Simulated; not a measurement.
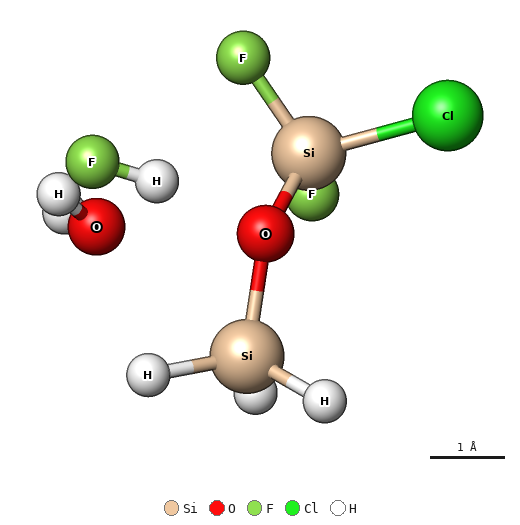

Figure 1. The structure as given in the input (ball-and-stick view, seen at a tilt).

## Nudged elastic band, with input and output: Si$_{2}$H$_{6}$ClO$_{2}$F$_{3}$

- system: Si$_{2}$H$_{6}$ClO$_{2}$F$_{3}$
- method: RKS PBE0-D4/def2-SVP

Some settings of this run were made unusual or wrong on purpose.

Log:
```
Functional definition: PBE0
  name "PBE0"
  cite "Adamo & Barone, J. Chem. Phys. 110, 6158 (1999) doi:10.1063/1.478522"
  cite "Perdew, Burke & Ernzerhof, Phys. Rev. Lett. 77, 3865 (1996) doi:10.1103/PhysRevLett.77.3865"
  parent pbe
  parameter a = 0.25
  parameter kappa = 0.804
  parameter beta = 0.06672455060314922
  exchange = (1 - a)*pbe_x(kappa = kappa, mu = beta*pi^2/3) + a*exact_x
  correlation = pbe_c(beta = beta)
1536 factors; integrals over basis functions are off by at most 3.9e-4 eV
mean field evaluation 1: about -40577.4968 eV, gradient 7.3e1 eV
mean field evaluation 2: about -40569.8994 eV, gradient 1.0e2 eV
mean field evaluation 4: about -40586.0277 eV, gradient 3.4e0 eV
mean field evaluation 8: about -40586.0612 eV, gradient 1.8e-1 eV
mean field evaluation 16: about -40586.0613 eV, gradient 5.0e-5 eV
mean field -40586.06129011 eV, -1491.5102421910 hartree, gradient 5.0e-5 eV, S^2 0.000000; 0 other end points of the search recorded, 0 dependent functions left out
the calculation of the forces begins
reference -40586.06131857 eV, -1491.5102432369 hartree; 47, 47 occupied and 107, 107 virtual orbitals, 1536 factors
1541 factors; integrals over basis functions are off by at most 1.2e-3 eV
mean field evaluation 32: about -40586.2560 eV, gradient 7.7e-5 eV
mean field -40586.25600485 eV, -1491.5173978257 hartree, gradient 7.7e-5 eV, S^2 0.000000; 0 other end points of the search recorded, 0 dependent functions left out
[... from here on the field's lines of each further geometry are left out, up to the last ...]
NEB iter   1: max|band force component| = 4.496e0 eV/Å  barrier→ = 2.5966 eV  barrier← = 2.7901 eV  Δτ_max = 0.2000 Å  (189 SCF iters)
NEB iter   2: max|band force component| = 2.483e0 eV/Å  barrier→ = 0.8130 eV  barrier← = 1.0065 eV  Δτ_max = 0.2000 Å  (148 SCF iters)
NEB iter   3: max|band force component| = 5.683e0 eV/Å  barrier→ = 0.6179 eV  barrier← = 0.8114 eV  Δτ_max = 0.0990 Å  (155 SCF iters)
the calculation of the forces begins
reference -40586.23758113 eV, -1491.5167207666 hartree; 47, 47 occupied and 107, 107 virtual orbitals, 1543 factors
1539 factors; integrals over basis functions are off by at most 1.2e-3 eV
mean field -40585.91851650 eV, -1491.5049953577 hartree, gradient 2.2e-5 eV, S^2 0.000000; 1 other end points of the search recorded, 0 dependent functions left out
the calculation of the forces begins
reference -40585.91854463 eV, -1491.5049963914 hartree; 47, 47 occupied and 107, 107 virtual orbitals, 1539 factors
NEB iter   4: max|band force component| = 1.142e0 eV/Å  barrier→ = 0.1392 eV  barrier← = 0.3327 eV  CI = image 3  Δτ_max = 0.0000 Å  (288 SCF iters)
```

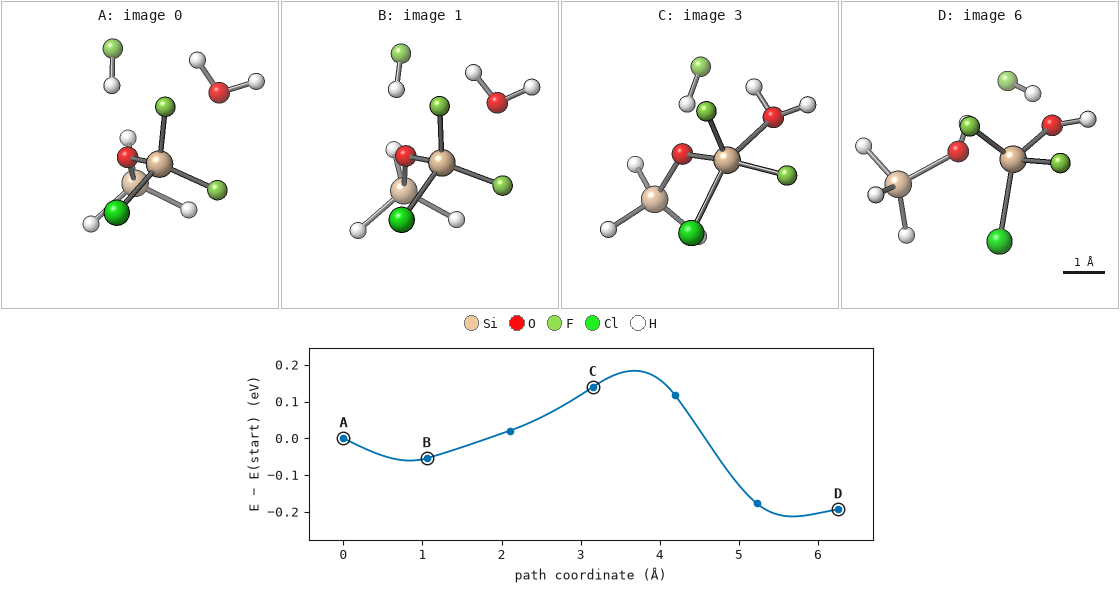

Figure 2. Images of the last band (counted from 0; ball-and-stick, seen at a tilt) above the energy along the path; the line is a cubic interpolation that uses the forces. The highest image is number 3, 0.139 eV above the start and 0.333 eV above the end (the climbing image); the end lies 0.194 eV below the start. The path is 6.25 Å long. The band converged in 4 iterations. The end points carry forces over 0.1 eV/Å, so they aren't fully relaxed minima and the barriers are approximate.

```
Total energy: -40586.26367691 eV, -1491.5176797688 hartree
Atom 0 at    -0.498166     0.697232     1.059542 Å, force     0.384191    -0.500880    -0.447329 eV/Å
Atom 1 at    -0.034159     0.305063    -0.555619 Å, force    -0.126754    -0.020922     0.213236 eV/Å
Atom 2 at    -0.832446    -0.454068    -1.850761 Å, force    -0.020303    -0.083829    -0.100751 eV/Å
Atom 3 at     0.374344     2.016625     1.290067 Å, force     0.139714     0.233850     0.161180 eV/Å
Atom 4 at    -0.945312     0.210098     2.532457 Å, force    -0.318041    -0.061388     0.419039 eV/Å
Atom 5 at    -2.423352     1.212075     0.450921 Å, force    -0.150379     0.049217     0.118336 eV/Å
Atom 6 at     1.753177    -0.620949     0.845586 Å, force    -0.819955     0.246136     0.150885 eV/Å
Atom 7 at     0.907761    -0.655260     1.442801 Å, force     0.500225     0.113188    -0.061592 eV/Å
Atom 8 at     1.275207     0.184462    -0.567438 Å, force     1.188097    -0.264914    -0.190813 eV/Å
Atom 9 at     2.281534    -0.086362    -0.402058 Å, force    -0.499425     0.179239    -0.207652 eV/Å
Atom 10 at    -1.525272    -1.662047    -1.325039 Å, force    -0.056599     0.032722    -0.026624 eV/Å
Atom 11 at     0.283021    -0.854114    -2.750541 Å, force    -0.026397    -0.007934    -0.016976 eV/Å
Atom 12 at    -1.759054     0.473248    -2.543468 Å, force    -0.012243     0.011094     0.023513 eV/Å
Atom 13 at     1.142718    -0.766005     2.373849 Å, force    -0.182130     0.074421    -0.034452 eV/Å
Dipole moment:     0.178114    -0.569319    -0.046771 e Å
```

The last band as extended XYZ (Å, eV, eV/Å):
```
14
Properties=species:S:1:pos:R:3:forces:R:3 image=0 energy=-40586.40284
Si   -0.8388    1.1282    0.9679   -0.3574   0.3505  -0.3516
O    -0.4950    0.5700   -0.5061    0.3078   0.2702  -0.3555
Si   -0.8775   -0.8215   -1.3649   -0.0033  -0.4379  -0.2399
F     0.4490    1.7728    1.5919    0.9434   0.4694   0.4452
F    -1.3765   -0.0018    1.9172   -0.3832  -0.8065   0.6548
Cl   -2.2575    2.5558    0.8504   -0.2200   0.2156  -0.0330
H     2.0463   -0.6758    0.5454    0.0995   0.1362  -0.0654
O     1.2816   -1.1389    0.9057   -0.3480   0.0328  -0.1514
H     1.2616    0.8970   -0.8436    0.0141   0.0053   0.0254
F     2.1930    0.8423   -0.9110   -0.1011  -0.0873   0.0794
H    -1.4412   -1.8353   -0.4498   -0.0738  -0.1032   0.0847
H     0.3600   -1.2812   -2.0260    0.1099  -0.0514  -0.0843
H    -1.8860   -0.4286   -2.3778   -0.0977   0.0178  -0.1051
H     1.5811   -1.5830    1.7010    0.1098  -0.0115   0.0968
14
Properties=species:S:1:pos:R:3:forces:R:3 image=1 energy=-40586.45728
Si   -0.7246    0.9760    0.9826    0.1236   0.1296  -0.0060
O    -0.3137    0.5088   -0.5351   -0.1589  -0.1835  -0.1516
Si   -0.8652   -0.7319   -1.5589   -0.0023  -0.0501  -0.0002
F     0.4889    1.8385    1.5524    0.0710   0.1031   0.1277
F    -1.2189   -0.0924    2.0559   -0.1216  -0.1734   0.0063
Cl   -2.3371    2.2021    0.7474   -0.0096   0.0738   0.0333
H     1.8461   -0.6023    0.6366    0.1427   0.0533  -0.0424
O     1.0935   -0.9317    1.1493   -0.1276  -0.0302   0.0468
H     1.3436    0.6842   -0.7466    0.0114   0.0477  -0.0574
F     2.2714    0.5168   -0.7654    0.0328  -0.0087   0.0096
H    -1.4876   -1.8007   -0.7318    0.0014   0.0246  -0.0088
H     0.3259   -1.2231   -2.2961    0.0039  -0.0043   0.0061
H    -1.8637   -0.1509   -2.4965    0.0078   0.0039   0.0058
H     1.4414   -1.1933    2.0065    0.0252   0.0143   0.0307
14
Properties=species:S:1:pos:R:3:forces:R:3 image=2 energy=-40586.38223
Si   -0.6049    0.8117    1.0044    0.3767  -0.0604  -0.1039
O    -0.1415    0.3843   -0.5399   -0.2778  -0.2463  -0.1358
Si   -0.8647   -0.5961   -1.7220   -0.0722  -0.0723  -0.0398
F     0.4571    1.9129    1.4571    0.0813   0.2204   0.1770
F    -1.1072   -0.0173    2.2775   -0.3057  -0.2502   0.2065
Cl   -2.3811    1.7540    0.5491   -0.0430   0.1088   0.0123
H     1.7752   -0.5846    0.7980   -0.1695   0.0353   0.0551
O     0.9823   -0.7613    1.3524    0.2482   0.1350  -0.1438
H     1.3704    0.4165   -0.7045    1.0286  -0.0707   0.0842
F     2.3313    0.2449   -0.6004   -0.7631   0.0963  -0.1223
H    -1.5210   -1.7451   -1.0372   -0.0092   0.0238  -0.0223
H     0.2664   -1.0535   -2.5682   -0.0123  -0.0171  -0.0362
H    -1.8515    0.1842   -2.5117    0.0091   0.0203   0.0130
H     1.2892   -0.9505    2.2458   -0.0911   0.0771   0.0560
14
Properties=species:S:1:pos:R:3:forces:R:3 image=3 energy=-40586.26365
Si   -0.4982    0.6972    1.0595    0.3842  -0.5009  -0.4473
O    -0.0342    0.3051   -0.5556   -0.1268  -0.0209   0.2132
Si   -0.8324   -0.4541   -1.8508   -0.0203  -0.0838  -0.1008
F     0.3743    2.0166    1.2901    0.1397   0.2339   0.1612
F    -0.9453    0.2101    2.5325   -0.3180  -0.0614   0.4190
Cl   -2.4234    1.2121    0.4509   -0.1504   0.0492   0.1183
H     1.7532   -0.6209    0.8456   -0.8200   0.2461   0.1509
O     0.9078   -0.6553    1.4428    0.5002   0.1132  -0.0616
H     1.2752    0.1845   -0.5674    1.1881  -0.2649  -0.1908
F     2.2815   -0.0864   -0.4021   -0.4994   0.1792  -0.2077
H    -1.5253   -1.6620   -1.3250   -0.0566   0.0327  -0.0266
H     0.2830   -0.8541   -2.7505   -0.0264  -0.0079  -0.0170
H    -1.7591    0.4732   -2.5435   -0.0122   0.0111   0.0235
H     1.1427   -0.7660    2.3738   -0.1821   0.0744  -0.0345
14
Properties=species:S:1:pos:R:3:forces:R:3 image=4 energy=-40586.28622
Si   -0.4452    0.6412    1.1434    0.5419  -0.9447  -0.3860
O     0.0636    0.2170   -0.5606    0.3020   0.1074   0.1945
Si   -0.7840   -0.3224   -1.9516    0.0142  -0.0253   0.0041
F     0.2374    2.0904    1.0980    0.1230   0.2251   0.0703
F    -0.8441    0.5246    2.7163   -0.1598   0.1803   0.3543
Cl   -2.4257    0.6466    0.4940   -0.0999  -0.0570   0.0844
H     1.7701   -0.6797    0.7998   -0.2974   0.4039  -0.4567
O     0.8363   -0.6038    1.5358   -0.2445   0.3283   0.0478
H     1.1709   -0.0149   -0.5326   -0.1051  -0.0217  -0.2667
F     2.2816   -0.4317   -0.2154    0.0127  -0.1691   0.2484
H    -1.5085   -1.5780   -1.6241   -0.0241   0.0266  -0.0218
H     0.3182   -0.6018   -2.9119    0.0024  -0.0083  -0.0060
H    -1.6781    0.7371   -2.4749    0.0101   0.0083   0.0043
H     1.0075   -0.6248    2.4841   -0.0754  -0.0538   0.1290
14
Properties=species:S:1:pos:R:3:forces:R:3 image=5 energy=-40586.57956
Si   -0.4357    0.5962    1.2067    0.2223  -0.5542  -0.1234
O     0.0991    0.0410   -0.5501    0.1070  -0.0038  -0.0930
Si   -0.7470   -0.1815   -2.0378    0.0263   0.0171   0.0907
F     0.0930    2.0714    0.8545    0.0488   0.2354  -0.0075
F    -0.8172    0.8270    2.7755   -0.0908   0.2055   0.2632
Cl   -2.3853    0.1747    0.6308   -0.0355  -0.0466  -0.0543
H     1.8327   -0.7491    0.8018    0.4002  -0.1084  -0.4574
O     0.7988   -0.5228    1.6716   -0.2811   0.1477   0.0561
H     1.0896   -0.2371   -0.5590   -0.2817   0.0958  -0.1189
F     2.3427   -0.7561   -0.0832   -0.1039  -0.0162   0.4029
H    -1.5503   -1.4292   -1.9929    0.0029   0.0156   0.0187
H     0.3564   -0.3175   -3.0279    0.0044  -0.0002   0.0072
H    -1.5714    1.0171   -2.3223    0.0084   0.0016   0.0283
H     0.8947   -0.5341    2.6327   -0.0275   0.0107  -0.0125
14
Properties=species:S:1:pos:R:3:forces:R:3 image=6 energy=-40586.59635
Si   -0.5017    0.6308    1.1892   -0.1757  -0.7381  -0.2531
O     0.1238   -0.1349   -0.5770    0.0808   0.1332   0.5621
Si   -0.7121   -0.2113   -2.0460   -0.2782  -0.0397  -0.3963
F    -0.2865    2.0344    0.4820    0.1514   0.9239  -0.5018
F    -0.9079    1.1830    2.6538   -0.1569   0.2229   0.6324
Cl   -2.2862   -0.3039    0.7868   -0.2429  -0.1357  -0.0862
H     1.9982   -0.7614    0.8943    0.0303  -0.0408  -0.0944
O     0.8348   -0.2062    1.7458    0.4748  -0.3279  -0.0141
H     1.0533   -0.4542   -0.5798    0.3446  -0.1254   0.1052
F     2.4780   -0.9995    0.0925   -0.1390   0.0754   0.0051
H    -1.4783   -1.4724   -2.1286   -0.0743  -0.1266  -0.0383
H     0.3422   -0.1810   -3.0869    0.0937   0.0073  -0.1054
H    -1.5886    0.9721   -2.1220   -0.0881   0.1205  -0.0243
H     0.9311   -0.0955    2.6961   -0.0206   0.0508   0.2091
```

The run was set up as follows.

Input:
```yaml
crystal:
  periodic: [false, false, false]
  atoms:
    - {symbol: Si, position_ang: [-0.838760, 1.128196, 0.967949]}
    - {symbol: O, position_ang: [-0.494972, 0.570010, -0.506074]}
    - {symbol: Si, position_ang: [-0.877489, -0.821455, -1.364932]}
    - {symbol: F, position_ang: [0.449004, 1.772816, 1.591896]}
    - {symbol: F, position_ang: [-1.376546, -0.001788, 1.917188]}
    - {symbol: Cl, position_ang: [-2.257485, 2.555799, 0.850401]}
    - {symbol: H, position_ang: [2.046308, -0.675792, 0.545381]}
    - {symbol: O, position_ang: [1.281570, -1.138928, 0.905680]}
    - {symbol: H, position_ang: [1.261589, 0.897033, -0.843569]}
    - {symbol: F, position_ang: [2.193023, 0.842336, -0.910952]}
    - {symbol: H, position_ang: [-1.441249, -1.835333, -0.449826]}
    - {symbol: H, position_ang: [0.359990, -1.281203, -2.026020]}
    - {symbol: H, position_ang: [-1.886040, -0.428648, -2.377780]}
    - {symbol: H, position_ang: [1.581058, -1.583046, 1.700958]}
basis:
  gaussian: {orbitals: def2-SVP}
hamiltonian: {xc: pbe0, dispersion: d4}
neb:
  images: 5
  climbing: true
  max_iterations: 30
  initial_path: idpp
  f_tol: 2.0
  final_atoms:
    - {symbol: Si, position_ang: [-0.221804, 0.641503, 1.266172]}
    - {symbol: O, position_ang: [-0.003590, -0.136179, -0.589840]}
    - {symbol: Si, position_ang: [-1.128982, -0.177864, -1.852480]}
    - {symbol: F, position_ang: [-0.111694, 2.040519, 0.526485]}
    - {symbol: F, position_ang: [-0.295643, 1.199936, 2.781972]}
    - {symbol: Cl, position_ang: [-2.081282, -0.231488, 1.246123]}
    - {symbol: H, position_ang: [2.113950, -0.831584, 0.460492]}
    - {symbol: O, position_ang: [1.172464, -0.242101, 1.534216]}
    - {symbol: H, position_ang: [0.893721, -0.486222, -0.785319]}
    - {symbol: F, position_ang: [2.408168, -1.081679, -0.423042]}
    - {symbol: H, position_ang: [-1.937331, -1.412418, -1.770848]}
    - {symbol: H, position_ang: [-0.314035, -0.177645, -3.090081]}
    - {symbol: H, position_ang: [-1.962019, 1.034332, -1.747028]}
    - {symbol: H, position_ang: [1.468077, -0.139112, 2.443476]}
```

Launch command:
```bash
dft run in.yaml --threads 4 --pin off --events-out ev --progress --plain --max-ram 66560MiB --backend cuda --devices 0, --max-vram 37GiB
```

Outcome:

```csv
quantity,value
outcome,converged
"highest image above the start",0.139 eV
"highest image above the end",0.333 eV
dipole moment (one image of the band),2.87 D
hardware,"4 CPU threads and a GPU, shared host"
wall time,35 s (CPU time 47 s)
peak memory,0.9 GiB
```

Diagnosis:

This input holds a deliberate fault: tolerance too loose. The run converged all the same; its numbers are those of the faulty input and shouldn't be used.

Hardware: one NVIDIA H100 GPU, with 4 threads of AMD EPYC 7R13. The machine and GPU were shared, and the program was a development build.
